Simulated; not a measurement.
# RbS3Br (model structure): convergence and level of theory in optics, part 2 of 2

Aim: to see which settings the spectrum of RbS3Br (model structure) depends on, and what each costs. The cell was made here by substitution or stacking, whether or not such a phase is known. It was built so: All Cl replaced by Br and O replaced by S in the R3m structure of RbClO3. The cell given below was relaxed beforehand with the program.

DFT, PBE, plane-wave PAW, default files, scalar-relativistic, independent-particle optical response without local fields.

So far. Step 4 (Norm-conserving files): ε∞ goes from 4.67 to 4.69, the least direct gap goes from 1.68 to 1.66 eV, the onset goes from 1.69 to 1.68 eV and the main peak stays at 5.60 eV, at 1.6 times the base run's time. Step 6 (Cutoff, 300 eV): ε∞ stays at 4.67, the least direct gap stays at 1.68 eV, the onset stays at 1.69 eV and the main peak stays at 5.60 eV, in 75 % of the base run's time.

## Step 7: Sum at the mesh points, 5×5×5

Without k·p interpolation the sum runs over the mesh points alone, as most programs do it; it is cheaper and noisier.

input.yaml

```yaml
crystal:
  lattice:
    - [3.7872179866, 2.186551324, 3.5377950238]
    - [-3.7872179866, 2.186551324, 3.5377950238]
    - [0.0, -4.3731026481, 3.5377950238]
  atoms:
    - { symbol: Rb, position: [0.0515165378, 0.0515165378, 0.0515165378] }
    - { symbol: Br, position: [0.3671061139, 0.3671061139, 0.3671061139] }
    - { symbol: S, position: [-0.0651683088, 0.6538228286, 0.6538228286] }
    - { symbol: S, position: [0.6538228286, 0.6538228286, -0.0651683088] }
    - { symbol: S, position: [0.6538228286, -0.0651683088, 0.6538228286] }
kpoints:
  mp_grid: { grid: [4, 4, 4] }
scf:
  occupations: { method: fixed }
hamiltonian:
  xc: pbe
  pseudopotentials: { kind: paw }
output:
  optics:
    e_range: [0, 30]
    de: 0.05
    sigma: 0.1
    nscf_kmesh: { grid: [5, 5, 5] }
    kdotp_interpolation: "off"
    bands: auto
```

Command:

```console
> dft run input.yaml --threads 2 --pin off --max-ram 5120MiB --backend cpu --events-out ev --progress --plain --runs-dir out
```

Numbers of over 12 decimals in the logs are rounded to 6 here.

Log:

```text
[...]
Crystal: 5 atoms, lattice volume = 175.778 Å³
Basis set: ecut = 420 eV, 3431 PW (Γ)
Bands: 22, of which v1, the nominal top of the filled ones, is band 17 counted from 1 (16 counted from 0)
[...]
k-points: 13 of 64 (time reversal used)
[...]
SCF 1 converged in 10 iterations: F = -8758.248836 eV  dr2 = 9.79e-13
[...]
SCF converged after 10 iterations
Free energy (F): -8758.248836 eV
[...]
Fermi energy:    1.871558 eV
[...]
(head of the table of spectra)
# eps_inf(xx yy zz) = 5.523052 5.523052 2.972603
# eps_inf_bands = all
# eps_inf_summed_bands(xx yy zz) = 5.516177 5.516177 2.963862
# eps_inf_completed(xx yy zz) = 5.523052 5.523052 2.972603
# k_sum = mesh_points (output.optics.kdotp_interpolation: off)
# eps_inf_relative_error = 0.0002
# f_sum_n_eff(xx yy zz) = 29.916174 29.916174 29.407543 of n_electrons = 34.000000
# f_sum_n_eff_momentum_only(xx yy zz) = 36.174278 36.174278 35.584525
# n_bands = 89
# n_bands_set_by = photon_energy
# valid_up_to_ev = 28.073485
# evaluated_top_ev = 55.350000
# all_electron_strengths = true
# band_completion = completed
# lanczos_steps = 8
# wanted_up_to_ev = 22.550000
```

Run time: 37 s. Hardware: 2 threads of Arm Neoverse V1, shared host; peak memory 0.52 GiB.

Read-outs, printed or worked out from the files:

```
electronic dielectric constant ε∞, mean over x, y and z (by symmetry where fewer were run) : 4.673
centre of weight of the strongest loss peak in the window                                  : 20.20 eV
least direct gap on the mesh                                                               : 1.679 eV
spectra valid up to                                                                        : 28.07 eV
```

The sum runs over mesh points 0.23 Å⁻¹ apart with no interpolation, so peaks are partly noise of the mesh and static values carry its error.

The Im ε, E ∥ x or y has structure finer than the step of the table below, so its rows give means over 2 eV, whole bins alone (the curve runs from 0 to 25.3 eV). Peaks (eV: height): base run 3.4: 11.5, 5.6: 14.7, 6.6: 6.57, 7.8: 8.79, 8.3: 5.82, 9.3: 3.56; sum at the mesh points, 5×5×5 3.5: 11.3, 5.6: 14.6, 6.5: 6.72, 7.8: 8.97, 8.3: 5.93, 9.3: 3.76.

The runs together, line E ∥ x or y. Table of Im ε, E ∥ x or y by photon energy; means over each step:

| photon energy (eV) | base run | sum at the mesh points, 5×5×5 |
| --- | --- | --- |
| 2 | 1.45 | 1.45 |
| 4 | 4.37 | 4.38 |
| 6 | 4.32 | 4.31 |
| 8 | 3.64 | 3.64 |
| 10 | 2.23 | 2.25 |
| 12 | 1.24 | 1.24 |
| 14 | 0.774 | 0.782 |
| 16 | 0.933 | 0.921 |
| 18 | 1.05 | 1.06 |
| 20 | 0.426 | 0.426 |
| 22 | 0.271 | 0.273 |
| 24 | 0.205 | 0.204 |

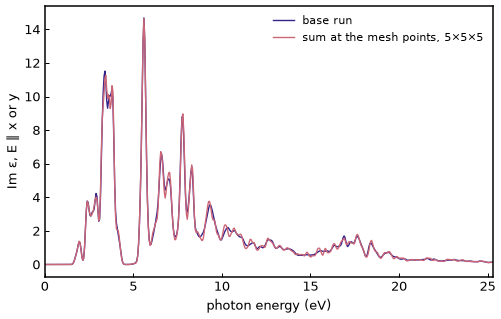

Im ε, E ∥ x or y, plotted against photon energy.

ε∞ stays at 4.67, the least direct gap stays at 1.68 eV and the centre of weight of the strongest loss peak stays at 20.2 eV, in 43 % of the base run's time.

## Step 8: Cost and result

Missteps, static runs and runs along another axis are left out of this table.

Times are for 2 threads of Arm Neoverse V1, shared host. Results by setting:

| no. | run | least direct gap on the mesh (eV) | electronic dielectric constant ε∞, mean over x, y and z (by symmetry where fewer were run) | centre of weight of the strongest loss peak in the window (eV) | time | memory (GiB) |
| --- | --- | --- | --- | --- | --- | --- |
| 1 | spectrum | 1.679 | 4.673 | 20.19 | 86 s | 0.99 |
| 2 | volume, -4 % | 1.754 | 4.717 | 20.47 | 71 s | 0.92 |
| 3 | norm-conserving files | 1.663 | 4.687 | 20.25 | 2.3 min | 1.3 |
| 4 | cutoff, 300 eV | 1.680 | 4.670 | 20.18 | 64 s | 0.89 |
| 5 | sum at the mesh points, 5×5×5 (k not converged) | 1.679 | 4.673 | 20.20 | 37 s | 0.52 |

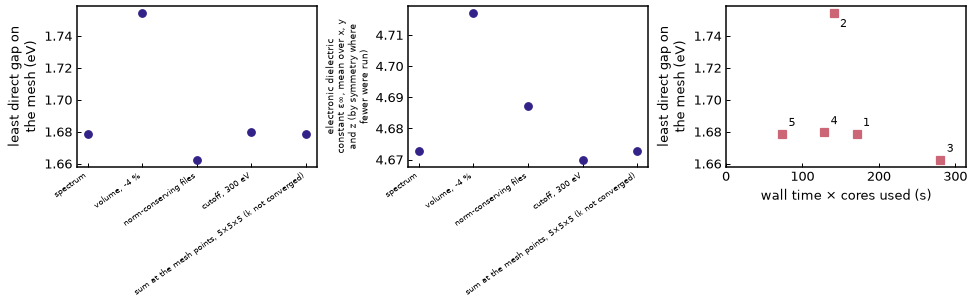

The series as plots; the last panel sets the first result against cost, with the runs numbered as in the table.

## Step 9: Summary of results

| Property | Result |
| --- | --- |
| electronic dielectric constant ε∞, mean over x, y and z (by symmetry where fewer were run) (independent particles) | 4.67 |
| absorption onset, first axis (α over 10⁴ cm⁻¹, or the direct gap if that lies higher) | 1.69 eV |
| main peak of Im epsilon, first axis | 5.60 eV |
| centre of weight of the strongest loss peak in the window, first axis | 20.2 eV |
| photocurrent from vertical transitions in a film 500 nm thick on a perfect mirror (two passes), AM1.5G, no front reflection, all carriers collected | 21.5 mA/cm² |

In words: ε∞ changes by under 1 % in “volume, -4 %”, “norm-conserving files”, “cutoff, 300 eV” and “sum at the mesh points, 5×5×5”. Absorption passes 10⁴ cm⁻¹ from the direct gap on, 1.68 eV, inside the visible range. Across the runs of step 8 the least direct gap on the mesh runs from 1.66 eV (norm-conserving files) to 1.75 eV (volume, -4 %), while the wall time spans a factor of 3.8. Excitons and phonon-assisted transitions are missing, and so are local fields; PBE gaps are as a rule too small, which pulls the onset down and ε∞ up. In the base run ε includes the program's bounded estimate of what the bands above those summed add.

[Logs are printed without paths, hosts, clocks, repeated set-up lines and the standing remarks that a program may print on its own settings, such as how far it seeks lower states.]

[Hosts, paths, dates, database ids (printed as entryN), source tags and the programs' standing remarks are cut or masked in the printed files.]
